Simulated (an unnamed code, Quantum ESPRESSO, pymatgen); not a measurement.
**How much do settings and programs move the PBEsol cell of CaIrO3?**

The experiment: a structure determination of CaIrO3 (doi:10.1107/S2056989015015649, 2015; from the Crystallography Open Database) gives coordinates of symmetry Cmcm and, in the standard setting, a = 3.1466 Å, b = 9.8690 Å, c = 7.3019 Å, at 298 K. Of 2 other database entries left by a screen for date, conditions and known doubts (one for each paper, copies merged, outliers from papers on other subjects dropped), 2 agree within 0.3 % on the edges; their volumes differ by less than 0.1 %. An edge of 3.1466 Å at 298 K is reported in pmc:4555384. The paper may order the axes otherwise. The database also has entries of this formula in Cmc2_1, which weren't examined. The calculations give a static lattice, without the thermal and zero-point expansion that the measured cell holds, so a cell somewhat smaller than measured can be the better one. Before PBEsol is judged against this, how far do numerical settings and the program move its result?

Method: plane-wave DFT, scalar-relativistic, without spin-orbit coupling; levels PBEsol, program as each step says, in the unnamed code.

## (1) The structure

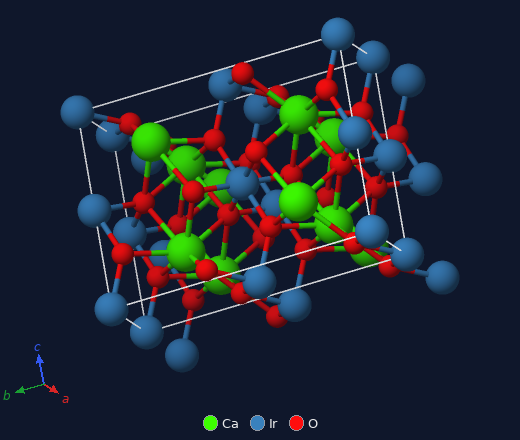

The cell as given, from a free direction (calcium green, iridium blue, oxygen red). 2×1×1 cells are drawn. This picture shows the conventional cell, with its axes. Some periodic images of atoms are drawn too.

As a file:

```cif
data_structure
_symmetry_space_group_name_H-M 'Cmcm'
_symmetry_Int_Tables_number 63
_cell_length_a 3.1466
_cell_length_b 9.8690
_cell_length_c 7.3019
_cell_angle_alpha 90.000
_cell_angle_beta 90.000
_cell_angle_gamma 90.000
_cell_volume 226.75
loop_
_atom_site_label
_atom_site_type_symbol
_atom_site_symmetry_multiplicity
_atom_site_Wyckoff_symbol
_atom_site_fract_x
_atom_site_fract_y
_atom_site_fract_z
_atom_site_occupancy
Ca1 Ca 4 c 0.50000 0.25020 0.75000 1
Ir1 Ir 4 a 0.00000 0.00000 0.50000 1
O1 O 4 c 0.00000 0.07560 0.75000 1
O2 O 8 f 0.00000 0.37240 0.94950 1
```

## (2) PBEsol, the base run

PBEsol is the base level; it sets the cell against which the other runs are read. The cutoff is 420 eV.

File input.yaml:

```yaml
crystal:
  lattice:
    - [1.5733, -4.9345, 0.0]
    - [1.5733, 4.9345, 0.0]
    - [0.0, 0.0, 7.3019]
  atoms:
    - { symbol: Ca, position: [0.2498, 0.7502, 0.25] }
    - { symbol: Ca, position: [0.7502, 0.2498, 0.75] }
    - { symbol: Ir, position: [0.0, 0.0, 0.0] }
    - { symbol: Ir, position: [0.0, 0.0, 0.5] }
    - { symbol: O, position: [0.9244, 0.0756, 0.25] }
    - { symbol: O, position: [0.0756, 0.9244, 0.75] }
    - { symbol: O, position: [0.6276, 0.3724, 0.4495] }
    - { symbol: O, position: [0.3724, 0.6276, 0.9495] }
    - { symbol: O, position: [0.3724, 0.6276, 0.5505] }
    - { symbol: O, position: [0.6276, 0.3724, 0.0505] }
kpoints:
  mp_grid: { grid: [9, 9, 4] }
scf:
  occupations: { method: fermi_dirac, width: 0.05 }
hamiltonian:
  xc: pbesol
  pseudopotentials: { kind: paw, paw: { folder: soft_1 }, xc_functional: pbe }
relax:
  f_tol: 0.01
  max_steps: 60
  cell: { stress_tol: 0.02 }
output:
  forces: true
  stress: true
  write_density: true
  write_potential: true
  elf: true
  volumetric_format: npy
```

The run is started by

```sh
> dft run input.yaml --threads 8 --pin off --max-ram 16384MiB --backend cpu --events-out ev --progress --plain --runs-dir out
```

Numbers of over 12 decimals in the logs are rounded to 6 here.

The log of the run:

```text
Engine: dft, aarch64-unknown-linux-gnu
Pseudopotentials: kind: paw
Pseudopotential: Ca, paw, valence charge 10, recommended cutoff 420 eV (normal), soft_1/Ca.paw
Pseudopotential: Ir, paw, valence charge 17, recommended cutoff 420 eV (normal), soft_1/Ir.paw
Pseudopotential: O, paw, valence charge 6, recommended cutoff 420 eV (normal), soft_1/O.paw
Functional definition: PBEsol
  exchange = pbesol_x
  correlation = pbesol_c
Crystal: 10 atoms, lattice volume = 113.376 Å³
Basis set: ecut = 420 eV, 2201 PW (Γ), exchange–correlation on 72×72×100 points (8 copies of the dense FFT grid, shifted against one another)
Bands: 55, of which v1, the nominal top of the filled ones, is band 45 counted from 1 (44 counted from 0)
Symmetry: 8 space group operations
Space group: Cmcm (ITA 63), of the structure as read, at distance tolerance 4.8e-5 Å
k-points: 75 of 324
Non-local potential: Ca, projectors of the file, l = 0: 3, l = 1: 2, l = 2: 2
Non-local potential: Ir, projectors of the file, l = 0: 3, l = 1: 2, l = 2: 2, l = 3: 1
Non-local potential: O, projectors of the file, l = 0: 2, l = 1: 2, l = 2: 1
PAW form: soft (Blöchl's): semilocal exchange-correlation on the pseudo side does not see the compensation charge
PAW frozen core: Ca, regenerated for the run's functional, and the local potential with it (the file was generated under x = pbe(κ = 0.804, μ = 0.219515), c = pbe(β = 0.066725))
PAW frozen core: Ir, regenerated for the run's functional, and the local potential with it (the file was generated under x = pbe(κ = 0.804, μ = 0.219515), c = pbe(β = 0.066725))
PAW frozen core: O, regenerated for the run's functional, and the local potential with it (the file was generated under x = pbe(κ = 0.804, μ = 0.219515), c = pbe(β = 0.066725))
PAW one-centre angular grid: Ca, 110 points (default); XC on 64 Gauss nodes
PAW one-centre angular grid: Ir, 590 points (default); XC on 64 Gauss nodes
PAW one-centre angular grid: O, 110 points (default); XC on 64 Gauss nodes
Initial density: superposition of atomic densities (chi_scale 0.1, normalization cell, long waves kept (reshape's long-wave potential 0.04 eV rms))
Initial wavefunctions: pseudopotential atomic-orbital guess
Functional: x = pbesol(κ = 0.804, μ = 0.123457), c = pbesol(β = 0.046)
SCF iter   1: F=—  HF=-30560.999806 eV  |F-HF|=—  |Δ(HF+E_count)|=         —  Δρ=1.09e-1  dr2=2.09e1  ethr=3.10e-3  ⟨swp⟩=9.3  Hψ=19676  notcnv=0  defer=21
preconditioner: auto → Kerker (q_TF=auto, 2.625 Å⁻¹)  [metal: Δε(μ)=0.021 eV  Ē_g=12.485 eV  σ=0.050 eV  W_gap=0.10  n_scr=30 (ndim 8)  ℏωp=29.2 eV  f_vac=0.000  D(μ)=4.73/eV (n_scr^D=42)]
SCF iter   2: F=—  HF=-30557.425060 eV  |F-HF|=—  |Δ(HF+E_count)|=    3.57e0  Δρ=5.20e-2  dr2=5.82e0  ethr=3.10e-3  ⟨swp⟩=3.2  Hψ=8320  notcnv=0  defer=261
SCF iter   3: F=—  HF=-30556.128738 eV  |F-HF|=—  |Δ(HF+E_count)|=    1.30e0  Δρ=1.71e-2  dr2=1.12e0  ethr=3.10e-3  ⟨swp⟩=3.9  Hψ=8116  notcnv=0  defer=271
SCF iter   4: F=—  HF=-30555.804212 eV  |F-HF|=—  |Δ(HF+E_count)|=   3.25e-1  Δρ=6.94e-3  dr2=1.02e-1  ethr=1.25e-3  ⟨swp⟩=3.3  Hψ=7083  notcnv=0  defer=308
SCF iter   5: F=—  HF=-30555.781639 eV  |F-HF|=—  |Δ(HF+E_count)|=   2.26e-2  Δρ=2.44e-3  dr2=8.44e-3  ethr=1.14e-4  ⟨swp⟩=2.7  Hψ=6046  notcnv=0  defer=323
SCF iter   6: F=—  HF=-30555.781381 eV  |F-HF|=—  |Δ(HF+E_count)|=   2.58e-4  Δρ=8.05e-4  dr2=1.11e-3  ethr=9.38e-6  ⟨swp⟩=2.3  Hψ=5996  notcnv=0  defer=323
SCF iter   7: F=—  HF=-30555.781459 eV  |F-HF|=—  |Δ(HF+E_count)|=   7.85e-5  Δρ=3.37e-4  dr2=1.23e-4  ethr=1.24e-6  ⟨swp⟩=2.1  Hψ=5050  notcnv=0  defer=323
SCF iter   8: F=—  HF=-30555.781459 eV  |F-HF|=—  |Δ(HF+E_count)|=   6.45e-7  Δρ=1.12e-4  dr2=1.92e-5  ethr=1.37e-7  ⟨swp⟩=2.2  Hψ=5821  notcnv=0  defer=323
SCF iter   9: F=—  HF=-30555.781570 eV  |F-HF|=—  |Δ(HF+E_count)|=   1.11e-4  Δρ=3.06e-5  dr2=1.57e-6  ethr=2.13e-8  ⟨swp⟩=2.7  Hψ=6789  notcnv=0  defer=323
SCF iter  10: F=—  HF=-30555.781569 eV  |F-HF|=—  |Δ(HF+E_count)|=   3.11e-8  Δρ=9.34e-6  dr2=1.08e-7  ethr=1.75e-9  ⟨swp⟩=2.0  Hψ=6265  notcnv=0  defer=323
SCF iter  11: F=-30555.781569 eV  HF=-30555.781569 eV  |F-HF|=5.33e-9  |Δ(HF+E_count)|=   6.70e-9  Δρ=4.01e-6  dr2=1.92e-8  ethr=1.11e-10  ⟨swp⟩=7.4  Hψ=22987  notcnv=0
SCF 1 converged in 11 iterations: F = -30555.781569 eV  dr2 = 1.92e-8
  greatest PAW one-centre occupation: 1.000 electrons in one spin orbital (limit 2), on the Ir atom at site 3 (counted from 0), in its partial waves of l = 0
relax step   1: F+E_penalty+E_count = -30555.78156949 eV  Δ(F+E_penalty+E_count) = +0.000e0 eV  max|allowed force component| = 2.820e-1 eV/Å  Δτ_max = 0.0000 Å  P = -3.967 GPa  Ω = 113.376 Å³  (11 SCF iters, dr2 threshold 1.00e-7 eV, accepted)
[... from here on, the SCF cycles and remarks between the steps are left out ...]
relax step   2: F+E_penalty+E_count = -30555.83224484 eV  Δ(F+E_penalty+E_count) = -5.068e-2 eV  max|allowed force component| = 1.551e-1 eV/Å  Δτ_max = 0.0407 Å  P = -0.058 GPa  Ω = 110.802 Å³  energy of the carried Pulay correction = +6.815e-3 eV  (7 SCF iters, dr2 threshold 1.00e-6 eV, accepted)
relax step   3: F+E_penalty+E_count = -30555.84734234 eV  Δ(F+E_penalty+E_count) = -1.510e-2 eV  max|allowed force component| = 2.158e-2 eV/Å  Δτ_max = 0.0191 Å  P = +0.105 GPa  Ω = 111.198 Å³  energy of the carried Pulay correction = +5.757e-3 eV  (6 SCF iters, dr2 threshold 1.00e-6 eV, accepted)
relax step   4: F+E_penalty+E_count = -30555.84749724 eV  Δ(F+E_penalty+E_count) = -1.549e-4 eV  max|allowed force component| = 1.958e-2 eV/Å  Δτ_max = 0.0007 Å  P = +0.011 GPa  Ω = 111.235 Å³  energy of the carried Pulay correction = +5.659e-3 eV  (6 SCF iters, dr2 threshold 2.72e-7 eV, accepted)
relax step   5: F+E_penalty+E_count = -30555.84760480 eV  Δ(F+E_penalty+E_count) = -1.076e-4 eV  max|allowed force component| = 1.128e-2 eV/Å  Δτ_max = 0.0041 Å  P = +0.070 GPa  Ω = 111.224 Å³  energy of the carried Pulay correction = +5.688e-3 eV  (6 SCF iters, dr2 threshold 2.40e-8 eV, accepted)
relax step   6: F+E_penalty+E_count = -30555.84752794 eV  Δ(F+E_penalty+E_count) = +7.686e-5 eV  max|allowed force component| = 1.159e-3 eV/Å  Δτ_max = 0.0012 Å  P = +0.000 GPa  Ω = 111.265 Å³  energy of the carried Pulay correction = +5.577e-3 eV  (6 SCF iters, dr2 threshold 1.71e-8 eV, accepted)
relax step   7: F+E_penalty+E_count = -30555.84299036 eV  Δ(F+E_penalty+E_count) = +4.538e-3 eV  max|allowed force component| = 1.111e-3 eV/Å  Δτ_max = 0.0000 Å  P = -0.078 GPa  Ω = 111.265 Å³  stress off target by 1.40e-1 GPa  SCF on the basis re-selected at this cell (its energy is not comparable with the rows above)  (7 SCF iters)
relax step   8: F+E_penalty+E_count = -30555.84317227 eV  Δ(F+E_penalty+E_count) = -1.819e-4 eV  max|allowed force component| = 2.268e-4 eV/Å  Δτ_max = 0.0004 Å  P = -0.003 GPa  Ω = 111.210 Å³  energy of the carried Pulay correction = +1.501e-4 eV  (6 SCF iters, dr2 threshold 4.91e-8 eV, accepted)
relax step   9: F+E_penalty+E_count = -30555.84304075 eV  Δ(F+E_penalty+E_count) = +1.315e-4 eV  max|allowed force component| = 2.388e-4 eV/Å  Δτ_max = 0.0000 Å  P = -0.005 GPa  Ω = 111.210 Å³  stress off target by 1.04e-2 GPa  SCF on the basis re-selected at this cell (its energy is not comparable with the rows above)  (9 SCF iters)
basis re-selected at this cell: Δ(F+E_penalty+E_count) = +1.315e-4 eV, ΔP = -0.001 GPa vs the last step (what re-selecting the basis moved, of the pressure what is left beyond the Pulay correction that the steps carried, after the strain that the cell walked since its last selection, with what the two solves' SCF thresholds leave and, on support functions, any second-order correction that the steps lacked; it is no m [...]
SCF converged after 9 iterations
Free energy (F): -30555.843041 eV
Harris-Foulkes:  -30555.843041 eV  (|F-HF|=0.00e0)
Internal energy: -30555.779172 eV  (E = F + TS)
E sigma→0 (E₀):  -30555.811107 eV
Entropy (-TS):   -0.063868 eV (-6.387 meV/atom)
Fermi energy:    13.056281 eV
--- Per-component energies (eV) ---
  E_band       = -612.176739
  E_kinetic    = 2597.826380
  E_local      = -6359.035063  (includes V_loc(G=0)·N_el)
  E_nonlocal   = 886.253045
  E_hartree    = 2301.146013
  E_xc         = -1135.173791
  E_vxc        = -1372.953663  (∫ρ·V_xc dr)
  E_paw        = -20886.726328  (= ΣΔE_a)
  E_vpaw       = -966.565015  (= ΣTr[D̂ρ^β])
  E_aug_tail   = 0.005550  (compensation charges beyond the density's cutoff)
  E_ewald      = -7961.054992
  E_core_change = 0.980013  (= ΣΔE_core)
  E_smearing   = -0.063868  (= −TS)
  E_closure    = 0.000000  (closes the sum)
  Σ components = -30555.843041   (vs F -30555.843041, Δ=0.00e0)
--- Forces (eV/Å), atoms counted from 1 ---
  atom   1  Ca     0.00000000     0.00005451     0.00000000
  atom   2  Ca    -0.00000000    -0.00005451     0.00000000
  atom   3  Ir    -0.00000000     0.00000000     0.00000000
  atom   4  Ir    -0.00000000    -0.00000000    -0.00000000
  atom   5  O      0.00000000    -0.00000576     0.00000000
  atom   6  O     -0.00000000     0.00000576     0.00000000
  atom   7  O      0.00000000     0.00023876    -0.00012165
  atom   8  O     -0.00000000    -0.00023876    -0.00012165
  atom   9  O     -0.00000000    -0.00023876     0.00012165
  atom  10  O      0.00000000     0.00023876     0.00012165
  max |Σ_I F_I| component: 5.42e-20 eV/Å
--- Stress (GPa, compression-positive) ---
       -0.007321       0.000000      -0.000000
        0.000000      -0.010368       0.000000
       -0.000000       0.000000       0.002873
  P = ⅓ Tr σ = -0.0049 GPa (-0.049 kbar)
--- Band table (eV; the first three rows and the last of 75) ---
  k-point 0: bands = [... 41 lower, 11.3034, 11.6477, 12.9193, 12.9911, 13.3196, 15.8018, 16.1188, 16.4896, ... 6 higher]
  k-point 1: bands = [... 41 lower, 11.5208, 11.6472, 12.9799, 13.0669, 13.1711, 15.8377, 16.1693, 16.4313, ... 6 higher]
  k-point 2: bands = [... 41 lower, 11.5753, 12.3986, 12.3986, 13.1713, 13.1713, 16.1567, 16.1567, 16.2965, ... 6 higher]
  k-point 74: bands = [... 41 lower, 11.2904, 12.3296, 12.3296, 13.1267, 13.1267, 16.3767, 16.3767, 16.6612, ... 6 higher]
--- Relaxed structure (7 steps of the walk, 7 accepted, 2 SCFs on fresh bases) ---
  F+E_penalty+E_count = -30555.84304075 eV   max|allowed force component| = 2.388e-4 eV/Å   (the final SCF, on the basis selected at the relaxed cell)
  cell:  # Å, volume = 111.2098 Å³
    - [1.586445, -4.837677, 0.0]
    - [1.586445, 4.837677, 0.0]
    - [0.0, 0.0, 7.245212]
  atoms:
    - { symbol: Ca, position: [0.247968, 0.752032, 0.25] }
    - { symbol: Ca, position: [0.752032, 0.247968, 0.75] }
    - { symbol: Ir, position: [0, 0, 0] }
    - { symbol: Ir, position: [0, 0, 0.5] }
    - { symbol: O, position: [0.923448, 0.076552, 0.25] }
    - { symbol: O, position: [0.076552, 0.923448, 0.75] }
    - { symbol: O, position: [0.626366, 0.373634, 0.450964] }
    - { symbol: O, position: [0.373634, 0.626366, 0.950964] }
    - { symbol: O, position: [0.373634, 0.626366, 0.549036] }
    - { symbol: O, position: [0.626366, 0.373634, 0.049036] }
```

The job ended after 33 s (8 threads of Arm Neoverse V1, shared host; peak memory 0.83 GiB).

The PAW files were generated with PBE; the program regenerates their frozen core and local potential for this functional.

The steps of the relaxation:

| step | energy less that of the first step (eV) | largest force component (eV/Å) | pressure (GPa) | volume (Å³) |
| --- | --- | --- | --- | --- |
| 1 | 0.0000 | 0.2820 | -3.97 | 113.38 |
| 2 | -0.0507 | 0.1551 | -0.06 | 110.80 |
| 3 | -0.0658 | 0.0216 | 0.11 | 111.20 |
| 4 | -0.0659 | 0.0196 | 0.01 | 111.23 |
| 5 | -0.0660 | 0.0113 | 0.07 | 111.22 |
| 6 | -0.0660 | 0.0012 | 0.00 | 111.27 |
| 7* | -0.0614 | 0.0011 | -0.08 | 111.27 |
| 8 | -0.0616 | 0.0002 | 0.00 | 111.21 |
| 9* | -0.0615 | 0.0002 | 0.00 | 111.21 |

Relaxation steps marked * repeat the geometry before them on a plane-wave basis chosen anew for their cell, so energy and pressure can jump there.

Forces are held to the 8 operations that the run works with; a distortion that breaks them can't arise in this run.

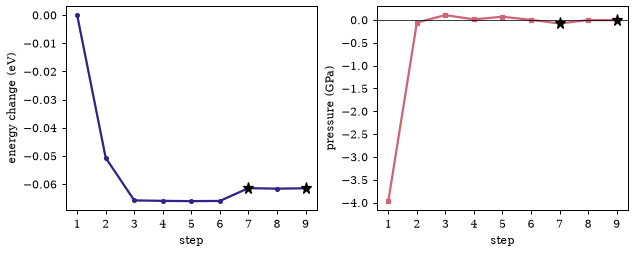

Energy and pressure along the relaxation. Stars mark steps on a basis chosen anew.

| conventional cell, symmetrised | before | after | change |
| --- | --- | --- | --- |
| a (Å) | 3.147 | 3.173 | +0.8 % |
| b (Å) | 9.869 | 9.675 | -2.0 % |
| c (Å) | 7.302 | 7.245 | -0.8 % |
| volume (Å³/atom) | 11.34 | 11.12 | -1.9 % |

The atoms that moved most (Å, as changes of fractional coordinates times the final cell):

| atom | dx | dy | dz | length |
| --- | --- | --- | --- | --- |
| Ca2 | 0.000 | -0.018 | 0.000 | 0.018 |
| Ca1 | 0.000 | 0.018 | 0.000 | 0.018 |
| O8 | 0.000 | -0.012 | 0.011 | 0.016 |
| O9 | 0.000 | -0.012 | -0.011 | 0.016 |
| O10 | 0.000 | 0.012 | -0.011 | 0.016 |
| O7 | 0.000 | 0.012 | 0.011 | 0.016 |
| O6 | 0.000 | -0.009 | 0.000 | 0.009 |
| O5 | 0.000 | 0.009 | 0.000 | 0.009 |

Final coordinates:

```xyz
10
Lattice="1.5864 -4.8377 0.0000 1.5864 4.8377 0.0000 0.0000 0.0000 7.2452" Properties=species:S:1:pos:R:3 pbc="T T T"
Ca    1.5864    2.4385    1.8113
Ca    1.5864   -2.4385    5.4339
Ir    0.0000    0.0000    0.0000
Ir    0.0000    0.0000    3.6226
O     1.5864   -4.0970    1.8113
O     1.5864    4.0970    5.4339
O     1.5864   -1.2226    3.2673
O     1.5864    1.2226    6.8899
O     1.5864    1.2226    3.9779
O     1.5864   -1.2226    0.3553
```

Conventional cell: a = 3.1729 Å (+0.84 %), b = 9.6753 Å (-1.96 %), c = 7.2452 Å (-0.78 %); volume 11.121 Å³ an atom.

PBEsol: volume error -1.9 %.

## (3) PBEsol, k-mesh 4×4×2

This run takes the base input with another k-mesh, to see whether the cell has converged in Brillouin-zone sampling.

input.yaml: that of step 2 with these lines changed.

```diff
@@ -17,3 +17,3 @@
 kpoints:
-  mp_grid: { grid: [9, 9, 4] }
+  mp_grid: { grid: [4, 4, 2] }
 scf:
@@ -30,5 +30 @@
   stress: true
-  write_density: true
-  write_potential: true
-  elf: true
-  volumetric_format: npy
```

The log of the run:

```text
[...]
Crystal: 10 atoms, lattice volume = 113.376 Å³
Basis set: ecut = 420 eV, 2201 PW (Γ), exchange–correlation on 72×72×100 points (8 copies of the dense FFT grid, shifted against one another)
Bands: 55, of which v1, the nominal top of the filled ones, is band 45 counted from 1 (44 counted from 0)
Symmetry: 8 space group operations
[...]
k-points: 14 of 32
[...]
- { symbol: Ir, position: [0, 0, 0] }
    - { symbol: Ir, position: [0, 0, 0.500000] }
    - { symbol: O, position: [0.922430, 0.077570, 0.250000] }
    - { symbol: O, position: [0.077570, 0.922430, 0.750000] }
    - { symbol: O, position: [0.625456, 0.374544, 0.449764] }
    - { symbol: O, position: [0.374544, 0.625456, 0.949764] }
    - { symbol: O, position: [0.374544, 0.625456, 0.550236] }
    - { symbol: O, position: [0.625456, 0.374544, 0.050236] }
[key lines of the parts left out:]
SCF converged after 9 iterations
Free energy (F): -30555.928840 eV
Fermi energy:    13.083385 eV
P = ⅓ Tr σ = -0.0004 GPa (-0.004 kbar)
```

It took 7.6 s on 8 threads; peak memory 0.62 GiB.

Conventional cell: a = 3.1736 Å (+0.86 %), b = 9.6657 Å (-2.06 %), c = 7.2526 Å (-0.68 %); volume 11.124 Å³ an atom.

PBEsol, k-mesh 4×4×2: volume error -1.9 %, against -1.9 % for PBEsol; the edges move by 0.10 % at most.

## (4) PBEsol, cutoff 600 eV

This run takes the base input with another plane-wave cutoff. Stress converges more slowly with the basis than energy does, so cells feel a low cutoff first.

input.yaml: that of step 3 with these lines changed.

```diff
@@ -17,3 +17,3 @@
 kpoints:
-  mp_grid: { grid: [4, 4, 2] }
+  mp_grid: { grid: [9, 9, 4] }
 scf:
@@ -30 +30,3 @@
   stress: true
+basis:
+  ecutwfc: 600
```

The log of the run:

```text
[...]
Crystal: 10 atoms, lattice volume = 113.376 Å³
Basis set: ecut = 600 eV, 3801 PW (Γ), exchange–correlation on 90×90×120 points (8 copies of the dense FFT grid, shifted against one another)
Bands: 55, of which v1, the nominal top of the filled ones, is band 45 counted from 1 (44 counted from 0)
Symmetry: 8 space group operations
[...]
k-points: 75 of 324
[...]
- { symbol: Ir, position: [0, 0, 0] }
    - { symbol: Ir, position: [0, 0, 0.500000] }
    - { symbol: O, position: [0.923519, 0.076481, 0.250000] }
    - { symbol: O, position: [0.076481, 0.923519, 0.750000] }
    - { symbol: O, position: [0.626387, 0.373613, 0.450989] }
    - { symbol: O, position: [0.373613, 0.626387, 0.950989] }
    - { symbol: O, position: [0.373613, 0.626387, 0.549011] }
    - { symbol: O, position: [0.626387, 0.373613, 0.049011] }
[key lines of the parts left out:]
SCF converged after 9 iterations
Free energy (F): -30555.869724 eV
Fermi energy:    13.056856 eV
P = ⅓ Tr σ = -0.0030 GPa (-0.030 kbar)
```

Wall time 34 s (8 threads); peak memory 1.1 GiB.

Conventional cell: a = 3.1729 Å (+0.84 %), b = 9.6746 Å (-1.97 %), c = 7.2457 Å (-0.77 %); volume 11.121 Å³ an atom.

PBEsol, cutoff 600 eV: volume error -1.9 %, against -1.9 % for PBEsol; the edges move by 0.01 % at most.

(Continued in part 2 of 2.)

[Logs are printed without paths, hosts, clocks, repeated set-up lines and the standing remarks that a program may print on its own settings, such as how far it seeks lower states.]

[Hosts, paths, dates, database ids (printed as entryN), source tags and the programs' standing remarks are cut or masked in the printed files.]

[Quantum ESPRESSO's closing line is left out.]

[This study's Quantum ESPRESSO runs used version 7.5.]
